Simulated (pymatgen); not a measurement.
# Diffraction lines of TbAl

TbAl in the orthorhombic space group Pbcm, a = 5.831 Å, b = 11.441 Å and c = 5.621 Å (computed by DFT). The neutron powder pattern was calculated from the crystal structure from 10° to 45° for neutrons of 1.594 Å (kinematic theory, the nuclei alone scatter, the atoms at rest). Lines under 0.5 % of the strongest are left out.

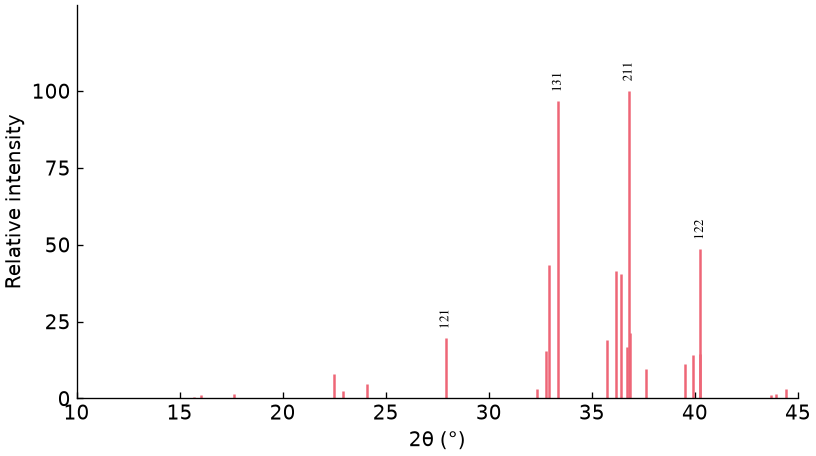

The strongest line is (211) at 2θ = 36.81°, which by Bragg's law belongs to a spacing of 2.524 Å. The next strongest, (131) at 33.38°, reaches 97 % of it. The first line, (100) at 15.71°, comes from the widest-spaced planes that reflect noticeably, 5.831 Å apart.

Run time: 1.4 s on 1 thread of Arm Neoverse V1, shared host (pymatgen, neutron powder pattern, TbAl).
